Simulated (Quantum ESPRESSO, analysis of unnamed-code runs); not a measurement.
# LiCl (Fm-3m):V_Cl, the line between charges +1/0 (Quantum ESPRESSO), part 2 of 2

How strongly does a change of charge (+1/0) at V_Cl couple to the lattice of LiCl (Fm-3m)? Model: a cell of 32 host atoms with 1 Cl taken out.

Quantum ESPRESSO 7.5; Quantum ESPRESSO plane-wave DFT, PBE, GBRV 1.5 PBE potentials; two charge states of a defect supercell and the line between their minima.

So far: Set-up; Relaxation at charge +1.

## Step 3: Relaxation at charge 0

Level of this step: Quantum ESPRESSO plane-wave DFT, PBE, GBRV 1.5 PBE potentials; relaxation of all atoms of a defect supercell at fixed charge in a uniform background (Quantum ESPRESSO).

The state with one electron more starts from the ideal cell with other random displacements.

Input file pw.in:

```
&CONTROL
  calculation = 'relax'
  prefix = 'pwscf'
  outdir = './tmp'
  pseudo_dir = './pseudo'
  tprnfor = .true.
  disk_io = 'low'
  nstep = 90
  forc_conv_thr = 0.00047
  etot_conv_thr = 0.0001
/
&SYSTEM
  ibrav = 0
  nat = 31
  ntyp = 2
  ecutwfc = 45
  ecutrho = 360
  nbnd = 85
  occupations = 'smearing'
  smearing = 'fd'
  degauss = 0.00073499
  nspin = 2
  starting_magnetization(1) = 0.1667
  starting_magnetization(2) = 0.0714
  tot_magnetization = 1
  nosym = .true.
/
&ELECTRONS
  conv_thr = 3d-08
  electron_maxstep = 100
  mixing_beta = 0.3
/
&IONS
  ion_dynamics = 'bfgs'
/
ATOMIC_SPECIES
Li     6.9400 li_pbe_v1.4.uspp.F.UPF
Cl    35.4500 cl_pbe_v1.4.uspp.F.UPF
CELL_PARAMETERS angstrom
  -5.1480326619    5.1480326619    5.1480326619
   5.1480326619   -5.1480326619    5.1480326619
   5.1480326619    5.1480326619   -5.1480326619
ATOMIC_POSITIONS crystal
Li     0.0008420442    0.0023827190    0.0015249420
Li    -0.0019544224    0.2456598507    0.7486244068
[... 3 atom lines left out ...]
Li     0.2507233821    0.2507663950    0.4994429866
Li     0.2483787149    0.5006420797    0.2492515080
[... 2 atom lines left out ...]
Li     0.4989661514    0.2499573089    0.2492690579
[... 1 atom line left out ...]
Li     0.4986895655    0.7443551298    0.7481323567
[... 2 atom lines left out ...]
Li     0.7495050714    0.5017013163    0.7520045069
Li     0.7501798276    0.7513675901    0.4983464276
[... 14 atom lines left out ...]
Cl     0.7498117406    0.7495925928   -0.0006604143
K_POINTS gamma
```

Run with:

```console
OMP_NUM_THREADS=1 mpirun -n 4 pw.x -in pw.in > pw.out
```

The log of the run:

```text
[shortened: banners, details of potentials and solvers, and blank lines are left out]
[banner, memory and clock lines left out]
     gamma-point specific algorithms are used
     bravais-lattice index     =            0
     lattice parameter (alat)  =      16.8500  a.u.
     unit-cell volume          =    3682.8198 (a.u.)^3
     number of atoms/cell      =           31
     number of atomic types    =            2
     number of electrons       =       153.00 (up:  77.00, down:  76.00)
     number of Kohn-Sham states=           85
     kinetic-energy cutoff     =      45.0000  Ry
     charge density cutoff     =     360.0000  Ry
     scf convergence threshold =      3.0E-08
     mixing beta               =       0.3000
     number of iterations used =            8  plain     mixing
     energy convergence thresh.=      1.0E-04
     force convergence thresh. =      4.7E-04
     Exchange-correlation=  SLA  PW   PBX  PBC
                           (   1   4   3   4   0   0   0)
     nstep                     =           90
     crystal axes: (cart. coord. in units of alat)
               a(1) = (  -0.577350   0.577350   0.577350 )
               a(2) = (   0.577350  -0.577350   0.577350 )
               a(3) = (   0.577350   0.577350  -0.577350 )
     PseudoPot. # 1 for Li read from file:
     li_pbe_v1.4.uspp.F.UPF
     Pseudo is Ultrasoft, Zval =  3.0
     PseudoPot. # 2 for Cl read from file:
     cl_pbe_v1.4.uspp.F.UPF
     Pseudo is Ultrasoft + core correction, Zval =  7.0
[...]
atomic species   valence    mass     pseudopotential
     Li                3.00     6.94000     Li( 1.00)
[...]
number of bfgs steps    =  11
     energy             old  =    -734.8725830811 Ry
     energy             new  =    -734.8726173832 Ry
     CASE: energy            _new < energy            _old
     new trust radius        =       0.0100550237 bohr
[...]
ATOMIC_POSITIONS (crystal)
Li               0.0001230345        0.0001906799       -0.0002781491
[...]
Self-consistent Calculation
     iteration #  1     ecut=    45.00 Ry     beta= 0.30
     total energy              =    -734.87265052 Ry
     estimated scf accuracy    <       0.00001721 Ry
     total magnetization       =     1.00 Bohr mag/cell
[...]
iteration #  7     ecut=    45.00 Ry     beta= 0.30
[...]
k = 0.0000 0.0000 0.0000 (  9375 PWs)   bands (ev):
   -42.3368 -42.3362 -42.3356 -42.3351 -42.3350 -42.3340 -42.3084 -42.3078
[...]
k = 0.0000 0.0000 0.0000 (  9375 PWs)   bands (ev):
   -42.3325 -42.3319 -42.3314 -42.3309 -42.3308 -42.3297 -42.3083 -42.3078
[...]
the spin up/dw Fermi energies are     6.2161    2.9725 ev
!    total energy              =    -734.87265167 Ry
     estimated scf accuracy    <          1.9E-10 Ry
[...]
total magnetization       =     1.00 Bohr mag/cell
     absolute magnetization    =     1.03 Bohr mag/cell
     convergence has been achieved in   7 iterations
     Forces acting on atoms (cartesian axes, Ry/au):
     atom    1 type  1   force =    -0.00006572   -0.00009731   -0.00008444
[...]
Total force =     0.001444     Total SCF correction =     0.000030
[...]
bfgs converged in  13 scf cycles and  12 bfgs steps
[...]
End of BFGS Geometry Optimization
     Final energy             =    -734.8726516743 Ry
[...]
ATOMIC_POSITIONS (crystal)
Li               0.0001230345        0.0001906799       -0.0002781491
```

Hardware: 4 MPI ranks of Arm Neoverse V1, shared host.

Step by step:

```tsv
step	energy less that of the first step (eV)
0	0.0000
1	-0.0041
2	-0.0082
3	-0.0135
4	-0.0196
5	-0.0250
6	-0.0261
7	-0.0262
8	-0.0264
9	-0.0267
10	-0.0271
11	-0.0275
12	-0.0280
```

The atoms that moved most (Å):

```tsv
atom	dx	dy	dz	length
Cl24	-0.037	0.031	0.004	0.049
Cl22	0.027	0.019	-0.023	0.040
Cl26	-0.007	-0.020	0.031	0.037
Cl28	-0.003	0.013	-0.033	0.036
Li12	0.027	-0.010	0.018	0.034
Cl29	0.016	-0.023	0.002	0.028
Cl30	0.017	0.002	-0.022	0.028
Li4	-0.002	-0.025	0.009	0.026
```

Final coordinates:

```
CELL_PARAMETERS angstrom
-5.14803 5.14803 5.14803
5.14803 -5.14803 5.14803
5.14803 5.14803 -5.14803
ATOMIC_POSITIONS crystal
Li 0.00012 0.00019 0.99972
Li 0.99911 0.24808 0.74883
Li 0.99864 0.49830 0.49854
Li 0.00058 0.74974 0.25094
Li 0.24999 0.99932 0.74956
Li 0.24887 0.24884 0.49858
Li 0.24847 0.50049 0.24774
Li 0.24921 0.75028 0.99864
Li 0.50039 0.99924 0.49900
Li 0.49940 0.24848 0.24791
Li 0.49937 0.49943 0.99799
Li 0.49954 0.74879 0.74982
Li 0.74909 0.00037 0.24882
Li 0.74934 0.25024 0.99836
Li 0.75158 0.50106 0.75154
Li 0.75096 0.75131 0.49855
Cl 0.99975 0.99968 0.49892
Cl 0.00212 0.25119 0.24996
Cl 0.99965 0.50002 0.99910
Cl 0.99692 0.74850 0.74782
Cl 0.25114 0.00275 0.25054
Cl 0.25085 0.25079 0.00125
Cl 0.25057 0.49910 0.74718
Cl 0.25100 0.74850 0.49934
Cl 0.49943 0.99955 0.99885
Cl 0.50010 0.25125 0.74750
Cl 0.49918 0.74834 0.24981
Cl 0.74821 0.99680 0.74757
Cl 0.74833 0.25096 0.49894
Cl 0.74818 0.49976 0.25042
Cl 0.74821 0.74845 0.99675
```

Levels next to the filling edge at the end (bands from 1, the run's own zero):

```tsv
spin	band	energy (eV)	filled by count
up	73	0.935	yes
up	74	1.147	yes
up	75	1.148	yes
up	76	1.149	yes
up	77	5.354	yes
up	78	7.861	no
up	79	8.509	no
up	80	8.517	no
up	81	8.519	no
up	82	9.043	no
down	72	0.948	yes
down	73	0.948	yes
down	74	1.154	yes
down	75	1.154	yes
down	76	1.155	yes
down	77	6.363	no
down	78	8.008	no
down	79	8.880	no
down	80	8.886	no
down	81	8.887	no
```

First to last step the energy falls by 0.028 eV; the largest move, 0.049 Å, is that of Cl24.

## Step 4: Single points along the line

The straight line between the two minima reduces the change of structure to one coordinate; points past both ends test how harmonic the wells are.

R(λ) = R₀ + λ (R₁ − R₀), centre of mass held: λ = 0 is the minimum of charge 0, λ = 1 that of charge +1. One of the runs, charge +1 at λ = 0:

Input file pw.in:

```
&CONTROL
  calculation = 'scf'
  prefix = 'pwscf'
  outdir = './tmp'
  pseudo_dir = './pseudo'
  tprnfor = .true.
  disk_io = 'low'
/
&SYSTEM
  ibrav = 0
  nat = 31
  ntyp = 2
  ecutwfc = 45
  ecutrho = 360
  nbnd = 84
  occupations = 'smearing'
  smearing = 'fd'
  degauss = 0.00073499
  tot_charge = 1
  nosym = .true.
/
&ELECTRONS
  conv_thr = 3d-08
  electron_maxstep = 100
  mixing_beta = 0.5
  startingpot = 'file'
  startingwfc = 'file'
/
ATOMIC_SPECIES
Li     6.9400 li_pbe_v1.4.uspp.F.UPF
Cl    35.4500 cl_pbe_v1.4.uspp.F.UPF
CELL_PARAMETERS angstrom
  -5.1480326619    5.1480326619    5.1480326619
   5.1480326619   -5.1480326619    5.1480326619
   5.1480326619    5.1480326619   -5.1480326619
ATOMIC_POSITIONS crystal
Li     0.0001230345    0.0001906799   -0.0002781491
Li    -0.0008927566    0.2480773772    0.7488287308
[... 3 atom lines left out ...]
Li     0.2488720983    0.2488439718    0.4985783635
Li     0.2484682137    0.5004892377    0.2477363917
[... 2 atom lines left out ...]
Li     0.4993955915    0.2484773729    0.2479086247
[... 1 atom line left out ...]
Li     0.4995357856    0.7487860943    0.7498235080
[... 2 atom lines left out ...]
Li     0.7515780693    0.5010555187    0.7515412149
Li     0.7509587072    0.7513145734    0.4985540324
[... 14 atom lines left out ...]
Cl     0.7482124753    0.7484454999   -0.0032501750
K_POINTS gamma
```

The log of the run:

```text
[shortened: banners, details of potentials and solvers, and blank lines are left out]
[banner, memory and clock lines left out]
     gamma-point specific algorithms are used
     bravais-lattice index     =            0
     lattice parameter (alat)  =      16.8500  a.u.
     unit-cell volume          =    3682.8198 (a.u.)^3
     number of atoms/cell      =           31
     number of atomic types    =            2
     number of electrons       =       152.00
     number of Kohn-Sham states=           84
     kinetic-energy cutoff     =      45.0000  Ry
     charge density cutoff     =     360.0000  Ry
     scf convergence threshold =      3.0E-08
     mixing beta               =       0.5000
     number of iterations used =            8  plain     mixing
     Exchange-correlation=  SLA  PW   PBX  PBC
                           (   1   4   3   4   0   0   0)
     crystal axes: (cart. coord. in units of alat)
               a(1) = (  -0.577350   0.577350   0.577350 )
[...]
The initial density is read from file :
     ./tmp/pwscf.save/charge-density
     Self-consistent Calculation
     iteration #  1     ecut=    45.00 Ry     beta= 0.50
[...]
total energy              =    -735.90291505 Ry
     estimated scf accuracy    <       9.49864217 Ry
     iteration #  2     ecut=    45.00 Ry     beta= 0.50
[...]
total energy              =    -735.25739613 Ry
     estimated scf accuracy    <       0.00000045 Ry
     iteration #  9     ecut=    45.00 Ry     beta= 0.50
[...]
k = 0.0000 0.0000 0.0000 (  9375 PWs)   bands (ev):
   -42.5543 -42.5422 -42.5379 -42.5373 -42.5342 -42.5311 -42.0720 -42.0711
[...]
the Fermi energy is     2.8708 ev
!    total energy              =    -735.25739623 Ry
     estimated scf accuracy    <       0.00000002 Ry
[...]
convergence has been achieved in   9 iterations
     Forces acting on atoms (cartesian axes, Ry/au):
     atom    1 type  1   force =    -0.00008988   -0.00010271   -0.00008629
[...]
Total force =     0.082810     Total SCF correction =     0.000224
```

Hardware: 4 MPI ranks.

Energies over each state's relaxed minimum (eV):

```tsv
λ	Q (amu½ Å)	charge +1	charge 0
-0.4	-0.674	1.1348	0.0593
0	0.000	0.5922	0.0000
0.5	0.843	0.1538	0.0939
1	1.686	0.0000	0.3783
1.4	2.360	0.1124	0.7634
```

## Step 5: Configuration-coordinate diagram

Each curve is fitted by a parabola E = ½ Ω² Q² through its minimum; S = relaxation energy / ħΩ.

ΔQ = 1.686 amu½ Å, ΔR = 0.568 Å, modal mass 8.8 amu.

```tsv
state	ħΩ (meV)	relaxation energy (eV)	S	largest miss (meV)
charge +1	41.4	0.592	14.30	19.2
charge 0	33.7	0.378	11.21	8.6
```

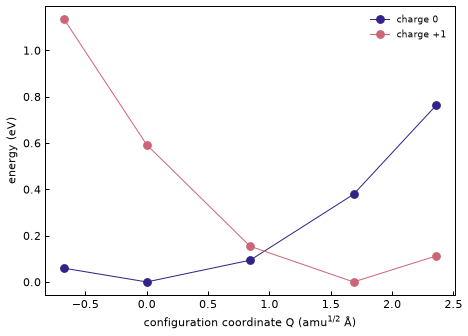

The computed points of both states, each from its own minimum.

## Step 6: Outcome

| Property | Result |
| --- | --- |
| ΔQ | 1.69 amu½ Å |
| relaxation energy of charge plus 1 | 0.59 eV |
| relaxation energy of charge 0 | 0.38 eV |
| Huang–Rhys factor of charge 0 | 11.2 |

**Reading.** The change of charge moves the atoms by ΔQ = 1.69 amu½ Å, and the cell's lattice takes up 0.59 eV (charge +1) and 0.38 eV (charge 0). From the minimum of charge 0 to that of charge +1 the largest moves are 0.22 to 0.24 Å, by 6 Li atoms, 2.6 Å from the defect's centre. These are differences at fixed charge from uncorrected cell energies; ions beyond the cell can't answer, so in an ionic host they are too small. No level is placed here, since that needs the host's edges and a correction. Limits: one start from small random displacements, which can miss a deeper distorted minimum; one cell of 31 atoms at the zone centre, images 8.9 Å apart; that one point can miss the host's band edges, so a level near an edge may be bound by the sampling alone; PBE makes the gap too small and tends to spread out bound carriers.

[Logs are printed without paths, hosts, clocks, repeated set-up lines and the standing remarks that a program may print on its own settings, such as how far it seeks lower states.]

[Hosts, paths, dates, database ids (printed as entryN), source tags and the programs' standing remarks are cut or masked in the printed files.]
